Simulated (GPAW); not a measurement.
Consider As on a B site (antisite) in BAs.

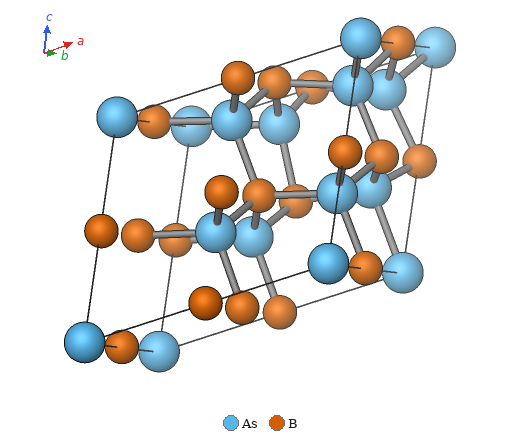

The structure (arsenic blue, boron orange). Bonds to atoms that aren't drawn are left out. Some periodic images of atoms are drawn too.

```
As B
1.0
     0.00000    4.77700    4.77700
     4.77700    0.00000    4.77700
     4.77700    4.77700    0.00000
As B
9 7
Cartesian
  3.5878 3.5876 3.5883
  5.9703 5.9612 3.5871
  5.9669 3.5877 5.9663
  3.5871 5.9613 5.9702
  8.2041 6.1275 6.1276
  6.1170 8.2121 6.1179
  6.1287 6.1283 8.2042
  8.2275 8.2135 8.2259
  4.7841 0.0206 4.7834
  2.3920 2.3883 0.0368
  2.3949 0.0224 2.3947
  0.0374 2.3870 2.3903
  4.7428 2.3889 2.3877
  2.3889 4.7425 2.3890
  2.3868 2.3894 4.7431
  4.7773 4.7772 4.7772
```

Absorber: atom 1, with 3 B at 2.05 Å and 1 B at 2.06 Å (tetrahedral; 3.9 Å from the defect atom). Method: GPAW, PBE, excited-electron core hole (neutral cell), 16-atom cell with 6.8 Å between holes, 4×4×4 k points, dipole transitions, Gaussian full width 2.14 eV up to 4 eV, rising linearly to 3.5 eV at 25 eV.

Predict the near-edge structure at the As K edge.

Main maxima up to 22 eV above the zero (height): 3.0 eV (1.59) and 13.6 eV (1.55). A K edge sees empty p states on the absorber. 

The As K spectrum (energy from the lowest empty level; intensity scaled to a mean of 1 over the first 20 eV):

```
E (eV)  intensity
  -2.0       0.01
  -0.5       0.24
   1.0       0.98
   2.5       1.54
   4.0       1.47
   5.5       1.13
   7.0       1.01
   8.5       0.82
  10.0       0.77
  11.5       1.00
  13.0       1.46
  14.5       1.36
  16.0       0.69
  17.5       0.45
  19.0       0.45
  20.5       0.53
  22.0       0.63
```

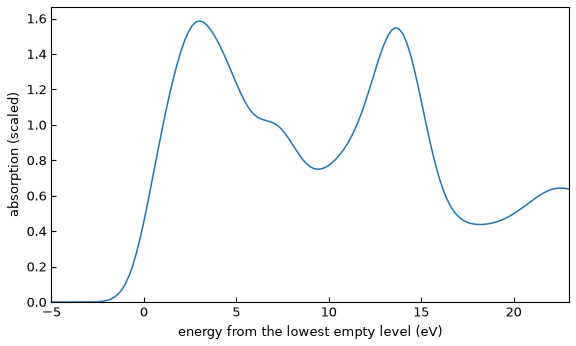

The As K edge.

The script folds with a Gaussian, whereas the core hole's own line is a Lorentzian, so the onset is too steep and the first peak too high. The cell shows no gap over 0.35 eV; the host's own band filling, the defect's levels or the functional may be the cause. In so small a cell the defects form an ordered array, and no site is far from one.

Run times and hardware (GPAW, PBE, B7As9, 16 atoms, cutoff 400 eV), all on 4 MPI ranks of Arm Neoverse V1, shared host:

| run | k-mesh | spectrum's k-mesh | empty bands | core hole | wall time |
| --- | --- | --- | --- | --- | --- |
| SCF | 4×4×4 | – | – | – | 41 s |
| core-level spectrum | 3×3×3 | 4×4×4 | 104 | XCH | 1.8 min |

[Banner, clock and machine lines of the logs are left out without a mark of their own.]

[Logs are printed without paths, hosts, clocks, repeated set-up lines and the standing remarks that a program may print on its own settings, such as how far it seeks lower states.]

[Hosts, paths, dates, database ids (printed as entryN), source tags and the programs' standing remarks are cut or masked in the printed files.]

[Lists of maxima count a maximum above −3 eV only where it reaches 4 % of the highest in the window and stands out from its surroundings by 2 % of it (1.5 % where it reaches 55 %); shoulders and weaker maxima are passed over, and of the rest the first, up to two pre-edge ones and the few strongest are named.]
